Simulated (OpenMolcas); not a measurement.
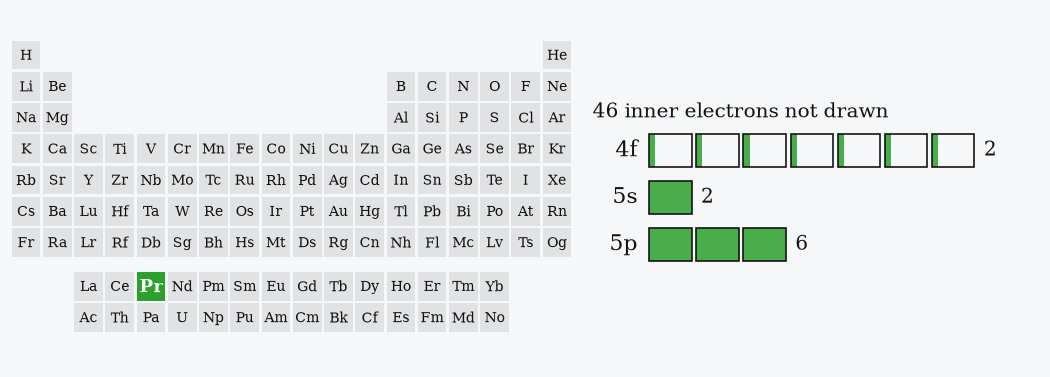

Fig. 1: Left, the place of praseodymium in the periodic table; right, the outer shells of the leading configuration of the lowest level: a box for each of the 2l + 1 orbitals, shaded by the share of the shell that is filled, with the electron count at the right.

## Pr³⁺: multiconfigurational calculation

Pr³⁺, among 12 point charges of −0.5 e at 2.58 Å, cuboctahedron (Oh), whose field is part of the energies. Computed at this level: state-averaged CASSCF, active space 2 electrons in the shell 4f, basis ANO-RCC-VDZP, DKH2 scalar Hamiltonian, spin-orbit coupling by RASSI with atomic mean-field integrals (OpenMolcas).

Results in brief:

- outcome: converged
- energy of the lowest spin-free term: −9232.17730 hartree
- energy of the lowest spin-orbit level: −9232.18950 hartree
- largest spread among components of a term: 0.0 cm⁻¹
- hardware: 1 thread of Intel Xeon (Sapphire Rapids), 10 GiB of memory available, shared host
- wall time: 9.4 s

Remarks:

Without dynamic correlation the splittings between terms come out too large, often by 20 to 50 %. Caveats: point charges have no covalency.

The input:
```
&GATEWAY
Coord
1

Pr 0.0 0.0 0.0
Basis=ANO-RCC-VDZP
Group=XYZ
NoMove
AngMom=0.0 0.0 0.0
AMFI
XField
6 Angstrom 0
1.824335 1.824335 0.000000 -0.500000
1.824335 -1.824335 0.000000 -0.500000
0.000000 1.824335 1.824335 -0.500000
0.000000 1.824335 -1.824335 -0.500000
1.824335 0.000000 1.824335 -0.500000
1.824335 0.000000 -1.824335 -0.500000
&SEWARD
&RASSCF
FileOrb=start.orb
Symmetry=1
Spin=3
nActEl=2 0 0
Inactive=15 12
Ras2=0 7
CIRoot=21 21 1
SDav=21
CIMx=300
Iter=120 100
PrWF=0.3
OrbListing=Nothing
MaxOrb=0
>>> COPY $Project.JobIph JOB001
&RASSCF
FileOrb=start.orb
Symmetry=1
Spin=1
nActEl=2 0 0
Inactive=15 12
Ras2=0 7
CIRoot=28 28 1
SDav=28
CIMx=300
Iter=120 100
PrWF=0.3
OrbListing=Nothing
MaxOrb=0
CIOnly
>>> COPY $Project.JobIph JOB002
&RASSI
NrOfJobIphs=2 21 27
1 2 3 4 5 6 7 8 9 10 11 12 13 14 15 16 17 18 19 20 21
1 2 3 4 5 6 7 8 9 10 11 12 13 14 15 16 17 18 19 20 21 22 23 24 25 26 27
IphNames
JOB001
JOB002
EJob
SpinOrbit
DIPRint=1.0
SOCoupling=1000.0
Subsets=2
Property=9
'ANGMOM' 1 'ANGMOM' 2 'ANGMOM' 3 'MLTPL  1' 1 'MLTPL  1' 2 'MLTPL  1' 3
'AMFI' 1 'AMFI' 2 'AMFI' 3
SOProperty=3
'ANGMOM' 1 'ANGMOM' 2 'ANGMOM' 3
```

The file start.orb holds starting orbitals from an earlier step. A driver script formed the levels outside the program, from RASSI's spin-orbit matrix and the active-space energies, averaged over the components of each term or state.

Command:
```bash
OMP_NUM_THREADS=1 MOLCAS_MEM=2252 MOLCAS_PROJECT=a pymolcas a.inp > a.log  # once for each step of the input, in one work folder
```

Output (extracts):
```
--- SEWARD ---
Basis set label: PR.ANO-RCC...7S6P4D2F1G.

      Electronic valence basis set:
      ------------------
      Associated Effective Charge  59.000000 au
      Associated Actual Charge     59.000000 au
      Nuclear Model: Point charge

      Shell  nPrim  nBasis  Cartesian Spherical Contaminant
         s      25       7        X
         p      22       6        X
         d      15       4                 X
         f      11       2                 X
         g       4       1                 X
                  Relativistic Douglas-Kroll-Hess integrals:
                    - DKH order of Hamiltonian: 2
                    - DKH order of Properties : 0
                  Atomic mean-field integrals
--- RASSCF ---
Wave function specifications:
      -----------------------------

      Number of closed shell electrons          54
      Number of electrons in active shells       2
      Max number of holes in RAS1 space          0
      Max nr of electrons in RAS3 space          0
      Number of inactive orbitals               27
      Number of active orbitals                  7
      Number of secondary orbitals              34
      Spin quantum number                      1.0
      State symmetry                             1
Orbital specifications:
      -----------------------

      Symmetry species                           1   2
                                                ag  au
      Frozen orbitals                            0   0
      Inactive orbitals                         15  12
      Active orbitals                            0   7
      RAS1 orbitals                              0   0
      RAS2 orbitals                              0   7
      RAS3 orbitals                              0   0
      Secondary orbitals                        21  13
      Deleted orbitals                           0   0
      Number of basis functions                 36  32
      Number of CSFs                            21
      Number of root(s) required                21
      Iter CI   SX   CI       RASSCF       Energy    max ROT     max BLB   max BLB  Level Ln srch  Step   QN
          iter iter root      energy       change     param      element    value   shift minimum  type update
 Nr of preliminary CI iterations:   1
      Total energies have been shifted. Add                -9000.00 au
        1   1    6    0  -232.09371350    0.00E+00   7.98E-02   10  23 2 -1.76E-01*  0.28   0.00    SX    NO
        2   1    6    0  -232.14461686   -5.09E-02* -3.29E-02   14  27 1  5.66E-02*  0.49   0.00    SX    NO
        3   1    6    0  -232.14945345   -4.84E-03* -6.37E-03    8  24 2  1.38E-02*  0.43   0.00    SX    NO
        4   1    6    0  -232.14984992   -3.96E-04* -2.83E-03   14  27 1  4.33E-03*  0.45   0.00    SX    NO
        5   1    5    0  -232.14988814   -3.82E-05* -3.68E-04   12  22 2  1.44E-03*  0.44   0.87    QN   YES
        6   1    4    0  -232.14989205   -3.91E-06*  1.67E-04   12  22 2  4.27E-04*  0.44   1.25    QN   YES
        7   1    4    0  -232.14989230   -2.53E-07* -1.01E-05   12  25 2  2.68E-05   0.44   1.04    QN   YES
        8   1    3    0  -232.14989231   -2.19E-09   5.45E-06   12  16 2 -1.12E-05   0.44   1.28    QN   YES
      Convergence after  8 iterations
        9   1    3    0  -232.14989231   -2.82E-10   5.45E-06   12  16 2 -3.74E-06   0.44   1.28    QN   YES
      Natural orbitals and occupation numbers for root  1
      sym 2:   0.071480   0.071480  -0.000000   0.277487   0.277487   0.651033   0.651033
      Natural orbitals and occupation numbers for root  2
      sym 2:   0.064394   0.288098   0.647508   0.288098   0.064394   0.000000   0.647508
      Natural orbitals and occupation numbers for root  3
      sym 2:   0.265951   0.076899   0.657150   0.657150   0.076899   0.265951  -0.000000
::    RASSCF root number  1 Total energy:  -9232.17730111
::    RASSCF root number  2 Total energy:  -9232.17730111
::    RASSCF root number  3 Total energy:  -9232.17730111
::    RASSCF root number  4 Total energy:  -9232.17720384
::    RASSCF root number  5 Total energy:  -9232.17720384
::    RASSCF root number  6 Total energy:  -9232.17719472
::    RASSCF root number  7 Total energy:  -9232.17719472
::    RASSCF root number  8 Total energy:  -9232.17719472
::    RASSCF root number  9 Total energy:  -9232.17689347
::    RASSCF root number 10 Total energy:  -9232.17689347
::    RASSCF root number 11 Total energy:  -9232.17689347
::    RASSCF root number 12 Total energy:  -9232.15000211
::    RASSCF root number 13 Total energy:  -9232.14996063
::    RASSCF root number 14 Total energy:  -9232.14996063
::    RASSCF root number 15 Total energy:  -9232.14996063
::    RASSCF root number 16 Total energy:  -9232.14978414
::    RASSCF root number 17 Total energy:  -9232.14978414
::    RASSCF root number 18 Total energy:  -9232.14978414
::    RASSCF root number 19 Total energy:  -9232.04997549
::    RASSCF root number 20 Total energy:  -9232.04997549
::    RASSCF root number 21 Total energy:  -9232.04997549
--- RASSCF ---
Wave function specifications:
      -----------------------------

      Number of closed shell electrons          54
      Number of electrons in active shells       2
      Max number of holes in RAS1 space          0
      Max nr of electrons in RAS3 space          0
      Number of inactive orbitals               27
      Number of active orbitals                  7
      Number of secondary orbitals              34
      Spin quantum number                      0.0
      State symmetry                             1
Orbital specifications:
      -----------------------

      Symmetry species                           1   2
                                                ag  au
      Frozen orbitals                            0   0
      Inactive orbitals                         15  12
      Active orbitals                            0   7
      RAS1 orbitals                              0   0
      RAS2 orbitals                              0   7
      RAS3 orbitals                              0   0
      Secondary orbitals                        21  13
      Deleted orbitals                           0   0
      Number of basis functions                 36  32
      Number of CSFs                            28
      Number of root(s) required                28
      Iter CI   SX   CI       RASSCF       Energy    max ROT     max BLB   max BLB  Level Ln srch  Step   QN
          iter iter root      energy       change     param      element    value   shift minimum  type update
 Nr of preliminary CI iterations:   1
        1   1    0    0 -9232.08581930    0.00E+00   0.00E+00   19  32 2 -4.76E-03*  0.00   0.00    SX    NO
      Natural orbitals and occupation numbers for root  1
      sym 2:   0.187893   0.016642   0.779115   0.208040   0.014578   0.793694   0.000038
      Natural orbitals and occupation numbers for root  2
      sym 2:   0.000481   0.012122   0.757992   0.019563   0.235902   0.163539   0.810401
      Natural orbitals and occupation numbers for root  3
      sym 2:   0.037862   0.160604   0.813088   0.034431   0.805840   0.000008   0.148169
::    RASSCF root number  1 Total energy:  -9232.14632485
::    RASSCF root number  2 Total energy:  -9232.14632485
::    RASSCF root number  3 Total energy:  -9232.14632485
::    RASSCF root number  4 Total energy:  -9232.14616671
::    RASSCF root number  5 Total energy:  -9232.14601299
::    RASSCF root number  6 Total energy:  -9232.14601299
::    RASSCF root number  7 Total energy:  -9232.14601299
::    RASSCF root number  8 Total energy:  -9232.14590444
::    RASSCF root number  9 Total energy:  -9232.14590444
::    RASSCF root number 10 Total energy:  -9232.08128974
::    RASSCF root number 11 Total energy:  -9232.08128974
::    RASSCF root number 12 Total energy:  -9232.08094317
::    RASSCF root number 13 Total energy:  -9232.08094317
::    RASSCF root number 14 Total energy:  -9232.08094317
::    RASSCF root number 15 Total energy:  -9232.06093065
::    RASSCF root number 16 Total energy:  -9232.06093065
::    RASSCF root number 17 Total energy:  -9232.06089973
::    RASSCF root number 18 Total energy:  -9232.06089973
::    RASSCF root number 19 Total energy:  -9232.06089973
::    RASSCF root number 20 Total energy:  -9232.06075540
::    RASSCF root number 21 Total energy:  -9232.06056996
::    RASSCF root number 22 Total energy:  -9232.06056996
::    RASSCF root number 23 Total energy:  -9232.06056996
::    RASSCF root number 24 Total energy:  -9232.06049505
::    RASSCF root number 25 Total energy:  -9232.06049505
::    RASSCF root number 26 Total energy:  -9232.06049505
::    RASSCF root number 27 Total energy:  -9232.06043254
::    RASSCF root number 28 Total energy:  -9231.89359882
--- RASSI ---
SPIN-FREE ENERGIES:
  (Shifted by EMIN (a.u.) =      -9232.1773011059)

 SF State       Relative EMIN(au)   Rel lowest level(eV)    D:o, cm**(-1)      L_eff

     1             0.0000000000        0.0000000000              0.0000         5.0
     2             0.0000000000        0.0000000000              0.0000         5.0
     3             0.0000000000        0.0000000000              0.0000         5.0
     4             0.0000972695        0.0026468376             21.3482         5.0
     5             0.0000972695        0.0026468376             21.3482         5.0
     6             0.0001063838        0.0028948506             23.3485         5.0
     7             0.0001063838        0.0028948506             23.3485         5.0
     8             0.0001063838        0.0028948506             23.3485         5.0
     9             0.0004076385        0.0110924095             89.4663         5.0
    10             0.0004076385        0.0110924095             89.4663         5.0
    11             0.0004076385        0.0110924095             89.4663         5.0
    12             0.0272989948        0.7428434913           5991.4368         3.0
    13             0.0273404800        0.7439723604           6000.5418         3.0
    14             0.0273404800        0.7439723604           6000.5418         3.0
    15             0.0273404800        0.7439723604           6000.5418         3.0
    16             0.0275169633        0.7487747158           6039.2754         3.0
    17             0.0275169633        0.7487747158           6039.2754         3.0
    18             0.0275169633        0.7487747158           6039.2754         3.0
    22             0.0309762589        0.8429069459           6798.5030         4.0
    23             0.0309762589        0.8429069459           6798.5030         4.0
    24             0.0309762589        0.8429069459           6798.5030         4.0
    25             0.0311343984        0.8472101416           6833.2106         4.0
    26             0.0312881164        0.8513930201           6866.9478         4.0
    27             0.0312881164        0.8513930201           6866.9478         4.0
    28             0.0312881164        0.8513930201           6866.9478         4.0
    29             0.0313966647        0.8543467703           6890.7714         4.0
    30             0.0313966647        0.8543467703           6890.7714         4.0
    31             0.0960113698        2.6126024681          21072.0600         2.0
    32             0.0960113698        2.6126024681          21072.0600         2.0
    33             0.0963579401        2.6220331264          21148.1234         2.0
    34             0.0963579401        2.6220331264          21148.1234         2.0
    35             0.0963579401        2.6220331264          21148.1234         2.0
    36             0.1163704565        3.1666014385          25540.3630         6.0
    37             0.1163704565        3.1666014385          25540.3630         6.0
    38             0.1164013794        3.1674428953          25547.1498         6.0
    39             0.1164013794        3.1674428953          25547.1498         6.0
    40             0.1164013794        3.1674428953          25547.1498         6.0
    41             0.1165457091        3.1713703064          25578.8265         6.0
    42             0.1167311506        3.1764164261          25619.5262         6.0
    43             0.1167311506        3.1764164261          25619.5262         6.0
Eigenvalues of complex Hamiltonian:
   -----------------------------------
  (Shifted by EMIN (a.u.) =      -9232.1773011059)

 SO State       Relative EMIN(au)   Rel lowest level(eV)    D:o, cm**(-1)     J-value

     1            -0.0121954013        0.0000000000              0.0000         3.0
     2            -0.0121954013        0.0000000000              0.0000         3.0
     3            -0.0121954013        0.0000000002              0.0000         3.5
     4            -0.0121369918        0.0015894036             12.8194         2.8
     5            -0.0121369918        0.0015894041             12.8194         3.5
     6            -0.0120188101        0.0048052911             38.7573         3.8
     7            -0.0120188102        0.0048052892             38.7573         1.6
     8            -0.0120188101        0.0048052911             38.7573         3.8
     9            -0.0118507271        0.0093790627             75.6472         3.2
    10            -0.0017988535        0.2829044783           2281.7785         3.6
    11            -0.0017988535        0.2829044784           2281.7785         4.2
    12            -0.0017988535        0.2829044784           2281.7785         4.2
    13            -0.0017614800        0.2839214623           2289.9810         3.3
    14            -0.0017614800        0.2839214635           2289.9810         4.6
    15            -0.0016916400        0.2858219056           2305.3091         3.7
    16            -0.0016916400        0.2858219069           2305.3091         4.6
    17            -0.0016916400        0.2858219055           2305.3091         3.7
    18            -0.0015705018        0.2891182450           2331.8959         3.6
    19            -0.0015705018        0.2891182450           2331.8959         3.6
    20            -0.0015705017        0.2891182470           2331.8959         4.7
    21             0.0090973714        0.5794058619           4673.2234         4.8
    22             0.0091393846        0.5805490996           4682.4443         4.9
    23             0.0091393846        0.5805490996           4682.4443         4.9
    24             0.0091393846        0.5805490996           4682.4443         4.6
    25             0.0091757034        0.5815373859           4690.4153         4.7
    26             0.0091757035        0.5815373860           4690.4153         4.9
    27             0.0091757035        0.5815373860           4690.4153         4.8
    28             0.0092029200        0.5822779848           4696.3887         4.8
    29             0.0094141924        0.5880270017           4742.7576         5.4
    30             0.0094141924        0.5880270017           4742.7576         5.4
    31             0.0094141924        0.5880270002           4742.7576         3.3
    32             0.0094246123        0.5883105419           4745.0445         5.8
    33             0.0094246123        0.5883105401           4745.0445         3.5
    34             0.0188702084        0.8453383057           6818.1132         1.0
    35             0.0188702084        0.8453383051           6818.1132         1.8
    36             0.0188702084        0.8453383051           6818.1132         1.8
    37             0.0189363349        0.8471376996           6832.6263         1.0
    38             0.0189363349        0.8471376990           6832.6263         2.0
    39             0.0254342571        1.0239551686           8258.7554         3.4
    40             0.0254342571        1.0239551685           8258.7554         2.9
    41             0.0254342571        1.0239551685           8258.7554         2.9
Weights of the five most important spin-orbit-free states for each spin-orbit state.

 SO State  Total energy (au)           Spin-free states, spin, and weights
 -------------------------------------------------------------------------------------------------------
    1        -0.012195       4 1.0  0.2758    2 1.0  0.2576    1 1.0  0.2160    3 1.0  0.1030    5 1.0  0.0930
    2        -0.012195       4 1.0  0.2768    1 1.0  0.2009    3 1.0  0.1963    2 1.0  0.1793    5 1.0  0.0920
    3        -0.012195       5 1.0  0.3682    3 1.0  0.2772    1 1.0  0.1596    2 1.0  0.1397   24 0.0  0.0252
    4        -0.012137       7 1.0  0.2781    6 1.0  0.2763    2 1.0  0.1479    1 1.0  0.1384    3 1.0  0.0565
    5        -0.012137       8 1.0  0.3695    3 1.0  0.1721    6 1.0  0.0937    7 1.0  0.0919    1 1.0  0.0902
    6        -0.012019       8 1.0  0.2173    7 1.0  0.2104   11 1.0  0.1878    5 1.0  0.1223    9 1.0  0.1098
    7        -0.012019       7 1.0  0.2175    6 1.0  0.2172    9 1.0  0.1876   10 1.0  0.1873    4 1.0  0.1631
    8        -0.012019       8 1.0  0.2174    6 1.0  0.2105   11 1.0  0.1871    5 1.0  0.1224   10 1.0  0.1103
    9        -0.011851      11 1.0  0.3243   10 1.0  0.3243    9 1.0  0.3243   25 0.0  0.0257    2 1.0  0.0003
   10        -0.001799       4 1.0  0.4294    3 1.0  0.2073    1 1.0  0.1385    2 1.0  0.0755    7 1.0  0.0714
   11        -0.001799       5 1.0  0.3223    2 1.0  0.1630    3 1.0  0.1293    1 1.0  0.1290    4 1.0  0.1127
   12        -0.001799       5 1.0  0.3246    2 1.0  0.1828    1 1.0  0.1538    4 1.0  0.1104    3 1.0  0.0847
```

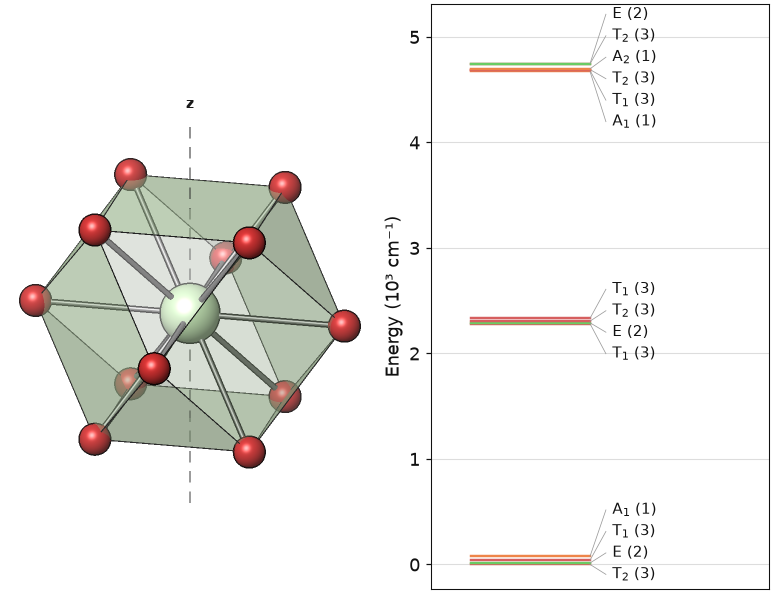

Fig. 2: Pr³⁺ (4f²) among 12 point charges of −0.5 e at 2.58 Å, arranged as: cuboctahedron (Oh), with its levels. Labels give the representation in O, Td, D4 or D3 as the site allows (double group for half-integer spin) where it could be assigned and, in brackets, the degeneracy; spin-free states, where drawn, share the zero of the spin-orbit levels. The ground level is T₂, 3-fold degenerate, 97 % from states of spin multiplicity 3 (of the 28 states of multiplicity 1, 27 enter the spin-orbit step), effective J = 4.00, with |mJ| = 3 the largest share (58 %). The next level lies at 13 cm⁻¹ (E). The lowest J multiplet spreads over 76 cm⁻¹.
